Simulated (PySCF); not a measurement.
# methylcyclopropane (C4H8): NMR shifts, electronic excitations and K edges in gas and solvents, part 2 of 2

PySCF 2.14.0. Atoms count from 0.

## (7) TDDFT and polarisability: PBE0/def2-SVPD

What the job is given:

```
{"job": {"kind": "uv", "xc": "PBE0", "basis": "def2-SVPD", "dynamic": true, "nstates": 6, "ntriplets": 0}, "charge": 0, "multiplicity": 1}
C      1.681988     0.000081     0.163889
C      0.349861    -0.307915    -0.464868
C     -0.789242    -0.816105     0.369027
C     -0.838188     0.570895    -0.204632
H      2.309699    -0.901725     0.239464
H      1.553368     0.401021     1.181927
H      2.239121     0.749884    -0.420419
H      0.412533    -0.724351    -1.476801
H     -1.449353    -1.578627    -0.052168
H     -0.622902    -0.917812     1.445924
H     -1.532284     0.770867    -1.025338
H     -0.706005     1.412968     0.481636
```

With the program's defaults for keys left out, this is: TDDFT PBE0/def2-SVPD, vertical, gas phase, core orbitals frozen in the response.

Standard output:

```text
coarse grid: 9304 points
cycle   1  E = -156.8598519246  dE =  3.137e-01  |g| = 3.180e-01  |ddm| = 4.637e+00
cycle   2  E = -156.8531865048  dE =  6.665e-03  |g| = 3.681e-01  |ddm| = 8.585e-01
cycle   3  E = -156.8897962228  dE = -3.661e-02  |g| = 2.409e-02  |ddm| = 4.351e-01
cycle   4  E = -156.8898847109  dE = -8.849e-05  |g| = 1.404e-02  |ddm| = 7.562e-02
cycle   5  E = -156.8899298202  dE = -4.511e-05  |g| = 2.855e-03  |ddm| = 2.334e-02
cycle   6  E = -156.8899317014  dE = -1.881e-06  |g| = 5.568e-04  |ddm| = 6.395e-03
final grid: 87808 points
cycle   7  E = -156.9140045143  dE = -2.643e-05  |g| = 6.904e-03  |ddm| = 1.094e-01
cycle   8  E = -156.9139997233  dE =  4.791e-06  |g| = 8.169e-03  |ddm| = 1.919e-02
cycle   9  E = -156.9140174100  dE = -1.769e-05  |g| = 3.586e-04  |ddm| = 9.686e-03
cycle  10  E = -156.9140174370  dE = -2.693e-08  |g| = 1.379e-04  |ddm| = 9.745e-04
cycle  11  E = -156.9140174413  dE = -4.363e-09  |g| = 2.653e-05  |ddm| = 2.421e-04
cycle  12  E = -156.9140174415  dE = -1.577e-10  |g| = 8.420e-06  |ddm| = 7.386e-05
converged SCF energy = -156.9140174415

Static polarisability (au): isotropic 48.039, principal 44.044 47.278 52.795

Singlet excitations
state   eV       nm        f      main configurations
  1   7.6842    161.3   0.01538   H->L 0.97
  2   7.9923    155.1   0.00481   H-1->L 0.95
  3   8.1766    151.6   0.00959   H->L+1 0.94
  4   8.4075    147.5   0.00073   H->L+3 0.96
  5   8.4192    147.3   0.01311   H->L+2 0.98
  6   8.4758    146.3   0.01402   H-1->L+1 0.92
```

Run time: 12 s. Hardware: 1 thread of Intel Xeon Platinum 8488C, shared host; peak memory 0.62 GiB.

Frontier orbitals and where they lie:

```
orbital      eV                       atoms
 HOMO−3  -10.03   C2 26 %, C3 26 %, H9 12 %
 HOMO−2   -9.81   C1 30 %, C0 24 %, H7 13 %
 HOMO−1   -8.24   C2 31 %, C3 31 %, C1 14 %
   HOMO   -7.93   C1 32 %, C3 19 %, C2 19 %
   LUMO    0.99   C0 19 %, C2 12 %, C3 12 %
 LUMO+1    1.56   H7 24 %, H5 12 %, C1 11 %
 LUMO+2    1.66  C3 16 %, C2 15 %, H10 14 %
```

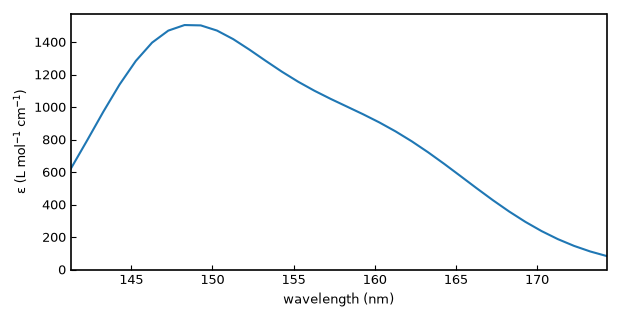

Absorption spectrum: each of the 6 states is a Gaussian band of 0.4 eV half-width at 1/e. Beyond the last state computed it falls off for lack of states.

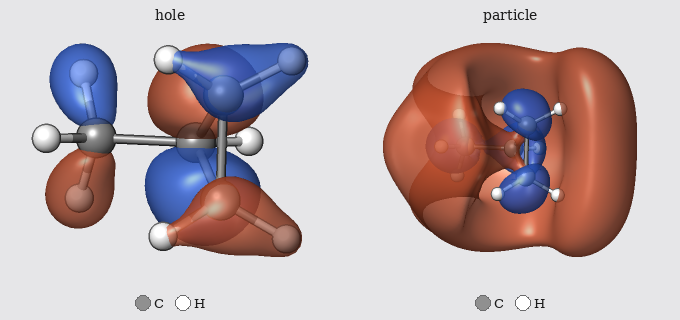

Leading natural transition orbitals of singlet state 1: the electron leaves the hole (left) for the particle orbital (right).

Ground-state properties from the same run:

```
           property  computed  measured
  dipole moment (D)      0.13      0.14
polarisability (Å³)      7.12         –
 HOMO–LUMO gap (eV)      8.92         –
      −ε(HOMO) (eV)      7.93         –
C6 with itself (au)      1014         –
```

Measured: gas; NIST CCCBDB Release 22 (SRD 101), experimental dipoles.

Orbitals, density, ELF and potential are computed afterwards from the orbital file.

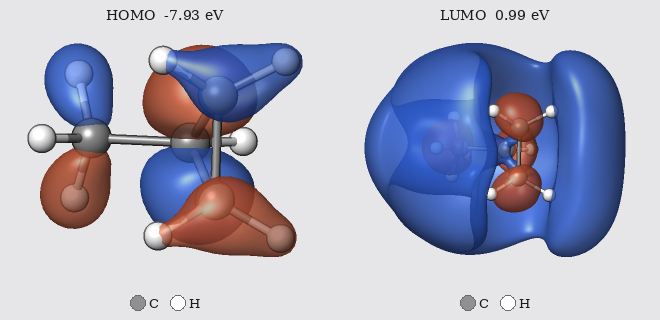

Frontier orbitals at PBE0/def2-SVPD; each surface holds 70 % of the orbital's density, blue and red mark the sign.

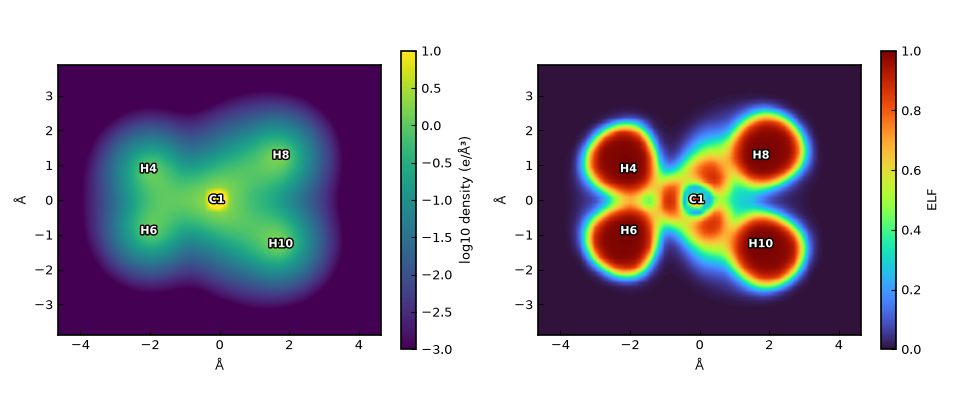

Density (left) and ELF (right) in a plane through or near 5 of the atoms.

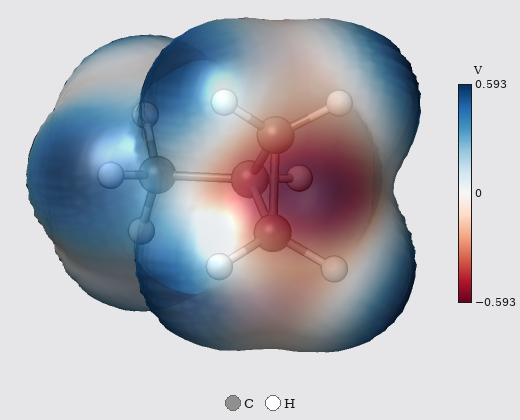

Electrostatic potential on the surface of density 0.002 e/bohr³; red is low, blue high. It runs from -0.51 V near C3 to 0.59 V near H10.

## (8) TDDFT and polarisability: PBE0/def2-SVPD in acetone

The job, as its differences from that of step 7:

```diff
@@ -1,2 +1,2 @@
-{"job": {"kind": "uv", "xc": "PBE0", "basis": "def2-SVPD", "dynamic": true, "nstates": 6, "ntriplets": 0}, "charge": 0, "multiplicity": 1}
+{"job": {"kind": "uv", "xc": "PBE0", "basis": "def2-SVPD", "solvent": "acetone", "nstates": 6, "ntriplets": 0}, "charge": 0, "multiplicity": 1}
 C      1.681988     0.000081     0.163889
```

With the program's defaults for keys left out, this is: TDDFT PBE0/def2-SVPD, vertical, IEF-PCM acetone (non-equilibrium linear response), core orbitals frozen in the response.

Standard output:

```text
coarse grid: 9304 points
cycle   1  E = -156.8630414978  dE =  3.108e-01  |g| = 3.110e-01  |ddm| = 4.630e+00
cycle   2  E = -156.8586373122  dE =  4.404e-03  |g| = 3.491e-01  |ddm| = 8.413e-01
cycle   3  E = -156.8915323699  dE = -3.290e-02  |g| = 2.075e-02  |ddm| = 4.211e-01
cycle   4  E = -156.8915957410  dE = -6.337e-05  |g| = 1.244e-02  |ddm| = 6.604e-02
cycle   5  E = -156.8916311123  dE = -3.537e-05  |g| = 2.449e-03  |ddm| = 2.044e-02
cycle   6  E = -156.8916325319  dE = -1.420e-06  |g| = 2.828e-04  |ddm| = 5.067e-03
final grid: 87808 points
cycle   7  E = -156.9156871782  dE = -2.686e-05  |g| = 6.792e-03  |ddm| = 1.077e-01
cycle   8  E = -156.9156834004  dE =  3.778e-06  |g| = 7.842e-03  |ddm| = 1.929e-02
cycle   9  E = -156.9156997156  dE = -1.632e-05  |g| = 3.113e-04  |ddm| = 9.508e-03
cycle  10  E = -156.9156997348  dE = -1.921e-08  |g| = 1.332e-04  |ddm| = 8.709e-04
cycle  11  E = -156.9156997389  dE = -4.152e-09  |g| = 2.138e-05  |ddm| = 2.394e-04
cycle  12  E = -156.9156997390  dE = -1.090e-10  |g| = 5.056e-06  |ddm| = 6.390e-05
converged SCF energy = -156.9156997390

Static polarisability (au): isotropic 63.201, principal 59.145 63.244 67.215

Singlet excitations
state   eV       nm        f      main configurations
  1   7.7350    160.3   0.01988   H->L 0.97
  2   8.0577    153.9   0.00787   H-1->L 0.95
  3   8.2555    150.2   0.01446   H->L+1 0.95
  4   8.4035    147.5   0.01650   H->L+2 0.98
  5   8.4157    147.3   0.00092   H->L+3 0.97
  6   8.5560    144.9   0.02150   H-1->L+1 0.97
```

It took 8.7 s on 1 thread of Intel Xeon Platinum 8488C, shared host; peak memory 0.67 GiB.

This run: HOMO -7.87 eV, LUMO 1.11 eV; lowest singlet 7.74 eV.

## (9) TDDFT and polarisability: PBE0/def2-SVPD in chloroform

The job, as its differences from that of step 8:

```diff
@@ -1,2 +1,2 @@
-{"job": {"kind": "uv", "xc": "PBE0", "basis": "def2-SVPD", "solvent": "acetone", "nstates": 6, "ntriplets": 0}, "charge": 0, "multiplicity": 1}
+{"job": {"kind": "uv", "xc": "PBE0", "basis": "def2-SVPD", "solvent": "chloroform", "nstates": 6, "ntriplets": 0}, "charge": 0, "multiplicity": 1}
 C      1.681988     0.000081     0.163889
```

Level: TDDFT PBE0/def2-SVPD, vertical, IEF-PCM chloroform (non-equilibrium linear response), core orbitals frozen in the response.

Standard output:

```text
coarse grid: 9304 points
cycle   1  E = -156.8622527721  dE =  3.116e-01  |g| = 3.126e-01  |ddm| = 4.632e+00
cycle   2  E = -156.8573250940  dE =  4.928e-03  |g| = 3.536e-01  |ddm| = 8.410e-01
cycle   3  E = -156.8910784067  dE = -3.375e-02  |g| = 2.156e-02  |ddm| = 4.242e-01
cycle   4  E = -156.8911473376  dE = -6.893e-05  |g| = 1.281e-02  |ddm| = 6.817e-02
cycle   5  E = -156.8911848472  dE = -3.751e-05  |g| = 2.547e-03  |ddm| = 2.110e-02
cycle   6  E = -156.8911863776  dE = -1.530e-06  |g| = 3.369e-04  |ddm| = 5.372e-03
final grid: 87808 points
cycle   7  E = -156.9152460180  dE = -2.676e-05  |g| = 6.817e-03  |ddm| = 1.082e-01
cycle   8  E = -156.9152419998  dE =  4.018e-06  |g| = 7.918e-03  |ddm| = 1.925e-02
cycle   9  E = -156.9152586336  dE = -1.663e-05  |g| = 3.244e-04  |ddm| = 9.550e-03
cycle  10  E = -156.9152586547  dE = -2.119e-08  |g| = 1.338e-04  |ddm| = 8.958e-04
cycle  11  E = -156.9152586589  dE = -4.170e-09  |g| = 2.269e-05  |ddm| = 2.383e-04
cycle  12  E = -156.9152586590  dE = -1.211e-10  |g| = 5.768e-06  |ddm| = 6.523e-05
converged SCF energy = -156.9152586590

Static polarisability (au): isotropic 58.826, principal 54.537 58.543 63.398

Singlet excitations
state   eV       nm        f      main configurations
  1   7.7168    160.7   0.02067   H->L 0.97
  2   8.0364    154.3   0.00752   H-1->L 0.95
  3   8.2301    150.6   0.01453   H->L+1 0.96
  4   8.4029    147.5   0.01789   H->L+2 0.98
  5   8.4062    147.5   0.00140   H->L+3 0.98
  6   8.5288    145.4   0.02189   H-1->L+1 0.95
```

It took 8.5 s on 1 thread of Intel Xeon Platinum 8488C, shared host; peak memory 0.67 GiB.

In short: HOMO -7.87 eV, LUMO 1.09 eV; lowest singlet 7.72 eV.

## (10) Core excitations: BHandHLYP/aug-pcX-1+pcseg-1

The job, as its differences from that of step 9:

```diff
@@ -1,2 +1,2 @@
-{"job": {"kind": "uv", "xc": "PBE0", "basis": "def2-SVPD", "solvent": "chloroform", "nstates": 6, "ntriplets": 0}, "charge": 0, "multiplicity": 1}
+{"job": {"kind": "xas", "xc": "BHandHLYP", "basis": {"default": "aug-pcX-1", "H": "pcseg-1"}}, "charge": 0, "multiplicity": 1}
 C      1.681988     0.000081     0.163889
```

With the program's defaults for keys left out, this is: core-valence-separated TDA BHandHLYP/aug-pcX-1 H:pcseg-1, K edges, non-relativistic, gas phase.

Standard output:

```text
coarse grid: 9304 points
cycle   1  E = -157.0319312781  dE =  4.849e-01  |g| = 2.615e-01  |ddm| = 3.430e+00
cycle   2  E = -157.0447908931  dE = -1.286e-02  |g| = 1.719e-01  |ddm| = 5.825e-01
cycle   3  E = -157.0519742913  dE = -7.183e-03  |g| = 3.975e-02  |ddm| = 2.504e-01
cycle   4  E = -157.0523570574  dE = -3.828e-04  |g| = 8.459e-03  |ddm| = 5.437e-02
cycle   5  E = -157.0523718730  dE = -1.482e-05  |g| = 2.141e-03  |ddm| = 1.007e-02
cycle   6  E = -157.0523729188  dE = -1.046e-06  |g| = 2.939e-04  |ddm| = 2.620e-03
final grid: 87808 points
cycle   7  E = -157.0821495008  dE = -5.215e-05  |g| = 2.824e-03  |ddm| = 4.186e-02
cycle   8  E = -157.0821499755  dE = -4.748e-07  |g| = 2.285e-03  |ddm| = 6.813e-03
cycle   9  E = -157.0821512513  dE = -1.276e-06  |g| = 1.990e-04  |ddm| = 2.655e-03
cycle  10  E = -157.0821512610  dE = -9.695e-09  |g| = 8.331e-05  |ddm| = 4.235e-04
cycle  11  E = -157.0821512626  dE = -1.529e-09  |g| = 1.093e-05  |ddm| = 8.116e-05
cycle  12  E = -157.0821512626  dE = -4.661e-11  |g| = 3.735e-06  |ddm| = 3.169e-05
converged SCF energy = -157.0821512626

C K edge
   eV          f      from atoms
  285.426   0.01003   C0
  285.685   0.00968   C3 C2
  285.692   0.01121   C2 C3
  285.776   0.01596   C1
  285.922   0.00089   C2 C3
  285.934   0.04228   C3 C2
  286.002   0.02748   C0
  286.105   0.02731   C0
  286.478   0.01024   C2 C3
  286.481   0.01203   C3 C2
  286.719   0.00312   C0
  286.778   0.00807   C2 C3
  286.785   0.00431   C3 C2
  286.854   0.00409   C1
  286.865   0.01794   C1
  286.976   0.00191   C1
  286.990   0.02561   C1
  287.044   0.01566   C2 C3
  287.054   0.03855   C3 C2
  287.169   0.00219   C0
```

Run time: 7.3 s. Hardware: 1 thread of Intel Xeon Platinum 8488C, shared host; peak memory 0.7 GiB.

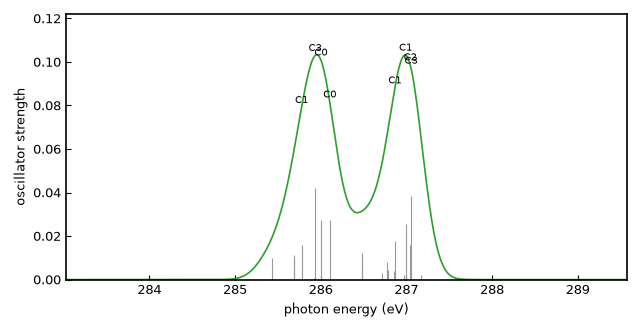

The C K edge. Lines are broadened to a width of 0.40 eV (Gaussian).

## (11) Run by run: NMR shifts

Shifts (ppm), means over like atoms, with basis size and wall time:

```
                           run    C0   C2   C1    H4    H7    H8     H9  functions   time
      PBE0/pcSseg-1 in acetone  21.3  7.0  7.0  1.03  0.59  0.44  -0.03        108  6.5 s
   PBE0/pcSseg-1 in chloroform  21.3  7.1  6.9  1.03  0.56  0.43  -0.04        108  5.9 s
   WP04/pcSseg-1 in chloroform  22.0  8.2  9.6  1.02  0.55  0.42   0.05        108  5.8 s
wB97X-D/pcSseg-1 in chloroform  21.1  7.0  6.6  1.02  0.53  0.43  -0.01        108  7.3 s
                      measured     –  5.6  4.9     –     –     –      –          –      –
```

Measured: solution, not stated per compound (mostly CDCl3 or CCl4); Pretsch, Buehlmann, Badertscher, Structure Determination of Organic Compounds, 4th ed. (2009).

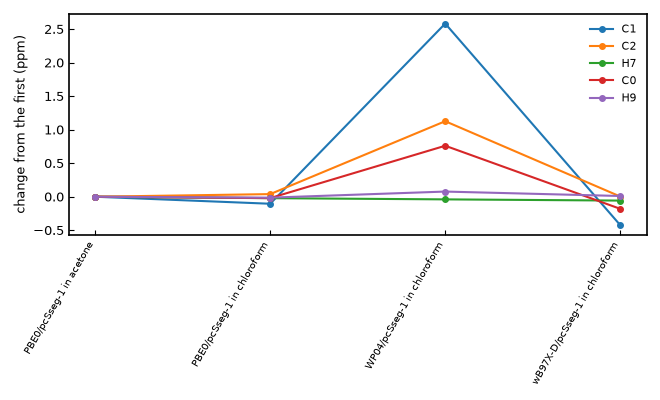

How five of the tabulated atoms move from run to run.

## (12) Comparing the runs: electronic excitations

Excitations and ground-state properties, with basis size and wall time:

```
                         run  lowest singlet (eV)  brightest (eV)      f  gap (eV)  α (Å³)  μ (D)  functions   time
              PBE0/def2-SVPD                 7.68            7.68  0.015      8.92    7.12   0.13        144   12 s
   PBE0/def2-SVPD in acetone                 7.74            8.56  0.021      8.98    9.37   0.15        144  8.7 s
PBE0/def2-SVPD in chloroform                 7.72            8.53  0.022      8.96    8.72   0.15        144  8.5 s
```

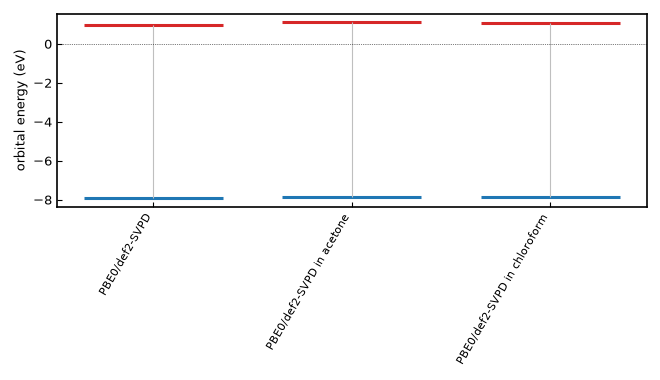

HOMO (blue) and LUMO (red) run by run.

The continuum's effect on the ground state:

```
   solvent      ε  polarisation energy (Eh)  μ (D)
chloroform   4.71                   -0.0013   0.15
   acetone  20.49                   -0.0018   0.15
```

## (13) Outcome

The summary covers parts 1 to 2.

```
                                                                        quantity                                                  value
                                                                     point group                                                     Cs
                                            rotational constants (main isotopes)                                  15.67, 6.35, 5.58 GHz
13C shifts against TMS (PBE0/pcSseg-1, acetone, means over atoms taken as alike)                                     21.3, 7.0, 7.0 ppm
 1H shifts against TMS (PBE0/pcSseg-1, acetone, means over atoms taken as alike)                            1.03, 0.59, 0.44, -0.03 ppm
                                        measured, and computed on the same scale                       C1 δ 4.9, 7.0; C2 δ 5.6, 7.0 ppm
                                                 lowest singlet (PBE0/def2-SVPD)                            7.68 eV (161 nm), f = 0.015
                                           surface potential, least and greatest                                     -0.51 V and 0.59 V
                                                                        C K edge  first line 285.43 eV, strongest 285.93 eV (f = 0.042)
                                   range of the shift of C1 (PBE0/pcSseg-1 runs)                                         6.9 to 7.0 ppm
                                                     range of the lowest singlet                                        7.68 to 7.74 eV
```

What this shows: Over 4 steps the energy fell by 0.116 eV; of the close pairs, C0–H4 changed most, 1.060 to 1.101 Å. 2 measured 13C shifts can be compared: mean absolute error 1.8 ppm, mean signed error +1.8 ppm. Vibration and temperature are missing from the calculation, and it holds one conformer, so part of the miss against the measured shifts is not the functional's. The dipole moment, 0.13 D, compares with 0.14 D measured. At the C edge the strongest single line lifts a 1s electron of C3 and C2 into several orbitals, led by LUMO+3 (weight 0.52), 0.5 eV above the first line. Absolute edge energies from this method are off by several eV; spacings are better. At one level, PBE0/pcSseg-1: In ppm, C1 moves most: its shift spreads over 0.1 ppm, from 6.9 (PBE0/pcSseg-1 in chloroform) to 7.0 (PBE0/pcSseg-1 in acetone). The lowest singlet runs from 7.68 eV (PBE0/def2-SVPD) to 7.74 eV (PBE0/def2-SVPD in acetone), while the orbital gap spans 8.92 to 8.98 eV. The lowest state need not be the same one in every run. The continuum holds electrostatics alone: no hydrogen bonds to the solvent, and the gas-phase geometry is kept.
